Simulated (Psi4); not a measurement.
# HBr (hydrogen bromide) at B3LYP/6-31G(d) (Cartesian functions)

What is the vertical singlet–triplet gap of HBr (hydrogen bromide) at B3LYP/6-31G* (Cartesian functions)? 

Program for the calculation: Psi4 1.11.

**Experimental background.**

From NIST CCCBDB, for the gas: dipole moment 0.83 D.

The runs below are set against these values where they give the same quantity.

## (1) The structure to begin with

HBr has 2 atoms, charge 0, and is taken as a singlet. SMILES: `Br`. Geometry: relaxed at PBE0-D4/def2-TZVP.

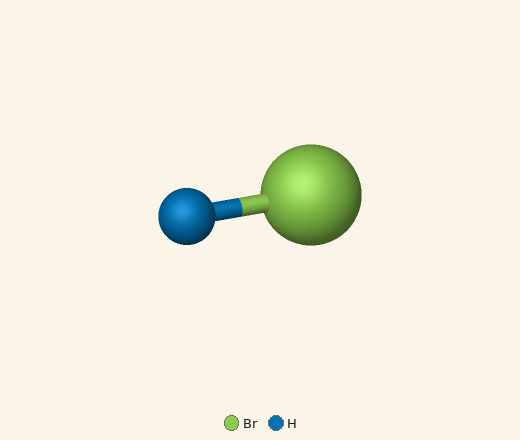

Viewed from a chosen angle; bromine green, hydrogen blue.

## (2) A single-point energy at B3LYP/6-31G(d) (Cartesian functions)

File brh.dat:

```
memory 2200 MB

molecule system {
  0 1
  Br
  H 1 1.420474
  symmetry c1
  no_reorient
  no_com
}

set globals {
  basis 6-31G*
  puream false
  e_convergence 1e-09
  d_convergence 1e-08
  scf_type pk
  dft_radial_points 99
  dft_spherical_points 590
}

energy("b3lyp")
```

Launch:

```console
$ psi4 -n 1 brh.dat brh.out
```

brh.out:

```text
[...]
  Running in c1 symmetry.
[...]
  Nuclear repulsion =   13.038747892217669
[...]
  Multiplicity = 1
[...]
  Nalpha       = 18
  Nbeta        = 18
[...]
    Number of basis functions: 37
[...]
   @RKS iter   1: -2574.14044533156084   -1.18663e+00   4.40731e-02 DIIS/ADIIS
[...]
   @RKS iter   8: -2574.48171450564905   -3.72893e-11   9.18111e-09 DIIS
[...]
    Orbital Energies [Eh]
    ---------------------
    Doubly Occupied:
       1A   -482.875069     2A    -62.533969     3A    -56.355012
       4A    -56.351309     5A    -56.351309     6A     -8.721508
       7A     -6.552277     8A     -6.538522     9A     -6.538522
      10A     -2.646001    11A     -2.641592    12A     -2.641592
      13A     -2.630860    14A     -2.630860    15A     -0.801695
      16A     -0.452243    17A     -0.307986    18A     -0.307986
[...]
  @RKS Final Energy: -2574.48171450564905
   => Energetics <=
    Nuclear Repulsion Energy =             13.0387478922176694
    One-Electron Energy =               -3607.6047649042043304
    Two-Electron Energy =                1093.7614485348133258
    DFT Exchange-Correlation Energy =     -73.6771460284753772
    Empirical Dispersion Energy =           0.0000000000000000
    VV10 Nonlocal Energy =                  0.0000000000000000
    Total Energy =                      -2574.4817145056485970
[...]
 Multipole Moments:
 ------------------------------------------------------------------------------------
     Multipole            Electronic (a.u.)      Nuclear  (a.u.)        Total (a.u.)
 ------------------------------------------------------------------------------------
 L = 1.  Multiply by 2.5417464519 to convert [e a0] to [Debye]
 Dipole X            :         -0.0000000            0.0000000           -0.0000000
 Dipole Y            :         -0.0000000            0.0000000           -0.0000000
 Dipole Z            :         -1.0307973            1.4657920            0.4349946
 Magnitude           :                                                    0.4349946
[...]
```

Wall time 3.9 s (1 thread of Intel Xeon at 2.70GHz, shared host); peak memory 0.31 GiB.

## (3) The triplet: energy and gradient at UB3LYP/6-31G(d) (Cartesian functions)

File brh.xyz:

```xyz
2
BrH
Br    -0.603220     0.217960    -0.305050
H      0.603220    -0.217960     0.305050
```

File brh.py:

```python
import psi4

psi4.set_memory('2200 MB')
psi4.set_num_threads(1)
psi4.set_output_file('run.log', False)

with open('brh.xyz') as f:
    atoms = ''.join(f.readlines()[2:])
molecule = psi4.geometry('0 3\n' + atoms + 'symmetry c1')

psi4.set_options({
    'reference': 'uks',
    'puream': False,
    'e_convergence': 1e-09,
    'd_convergence': 1e-08,
    'scf_type': 'pk',
    'dft_radial_points': 99,
    'dft_spherical_points': 590,
    'maxiter': 100,
})

e_tot, wfn = psi4.gradient('b3lyp/6-31G*', return_wfn=True)
psi4.oeprop(wfn, 'MULLIKEN_CHARGES', 'DIPOLE', 'WIBERG_LOWDIN_INDICES', title='B3LYP')
print('gradient / Eh bohr^-1')
print(e_tot.np.round(6))
print(f'energy = {wfn.energy():.10f} Eh')
```

Launch:

```console
$ python brh.py
```

run.log, shortened:

```text
[...]
  Running in c1 symmetry.
[...]
  Nuclear repulsion =   13.038750007487819
[...]
  Multiplicity = 3
[...]
  Nalpha       = 19
  Nbeta        = 17
[...]
    Number of basis functions: 37
[...]
   @UKS iter   1: -2573.97081945449190   -1.01701e+00   4.24477e-02 DIIS/ADIIS
[...]
   @UKS iter   9: -2574.24113752978019   -1.72804e-11   7.48541e-09 DIIS
[...]
   @S^2 Observed:                2.002183697E+00
[...]
  @UKS Final Energy: -2574.24113752978019
   => Energetics <=
    Nuclear Repulsion Energy =             13.0387500074878186
    One-Electron Energy =               -3605.5597603025153148
    Two-Electron Energy =                1091.9703350919717195
    DFT Exchange-Correlation Energy =     -73.6904623267245142
    Empirical Dispersion Energy =           0.0000000000000000
    VV10 Nonlocal Energy =                  0.0000000000000000
    Total Energy =                      -2574.2411375297801897
[...]
  -Total Gradient:
     Atom            X                  Y                   Z
    ------   -----------------  -----------------  -----------------
       1        0.000000000005     0.000000000002     0.170862790920
       2       -0.000000000004    -0.000000000001    -0.170862829171
[...]
 Multipole Moments:
 ------------------------------------------------------------------------------------
     Multipole            Electronic (a.u.)      Nuclear  (a.u.)        Total (a.u.)
 ------------------------------------------------------------------------------------
 L = 1.  Multiply by 2.5417464519 to convert [e a0] to [Debye]
 Dipole X            :          0.0000000            0.0000000            0.0000000
 Dipole Y            :          0.0000000           -0.0000000            0.0000000
 Dipole Z            :         -1.6911169            1.4657917           -0.2253252
 Magnitude           :                                                    0.2253252
[...]
  Mulliken Charges: (a.u.)
   Center  Symbol    Alpha    Beta     Spin     Total
       1    BR    17.97908 16.75298  1.22610  0.26793
       2     H     1.02092  0.24702  0.77390 -0.26793
   Total alpha = 19.00000, Total beta = 17.00000, Total charge =  0.00000
  Wiberg Bond Indices using Orthogonal Lowdin Orbitals:
  Total Bond Index:
  Irrep: 1 Size: 2 x 2
                 1                   2
[...]
```

Standard output:

```text
gradient / Eh bohr^-1
[[ 0.        0.        0.170863]
 [-0.       -0.       -0.170863]]
energy = -2574.2411375298 Eh
```

It took 6.6 s on 1 thread of Intel Xeon at 2.70GHz, shared host; peak memory 0.31 GiB.

## (4) Outcome

Level: B3LYP/6-31G* (Cartesian functions).

| quantity | value |
| --- | --- |
| singlet: total energy | -2574.48171 Eh |
| singlet: dipole moment | 1.11 D |
| singlet: HOMO energy | -8.38 eV |
| singlet: LUMO energy | -0.15 eV |
| singlet: HOMO–LUMO gap | 8.23 eV |
| triplet: total energy | -2574.24114 Eh |
| triplet: dipole moment | 0.57 D |
| triplet: HOMO energy (highest over α and β) | -2.11 eV |
| triplet: ⟨S²⟩ | 2.002 |
| triplet: largest force on an atom | 8.786 eV/Å |
| vertical energy of the triplet above the singlet | 6.546 eV |

At this shape the triplet lies 6.55 eV (151 kcal/mol) above the singlet. At B3LYP/6-31G*: Experiment gives 0.83 D for the dipole moment (NIST CCCBDB), so the computed value is 0.28 D (33 %) too high.
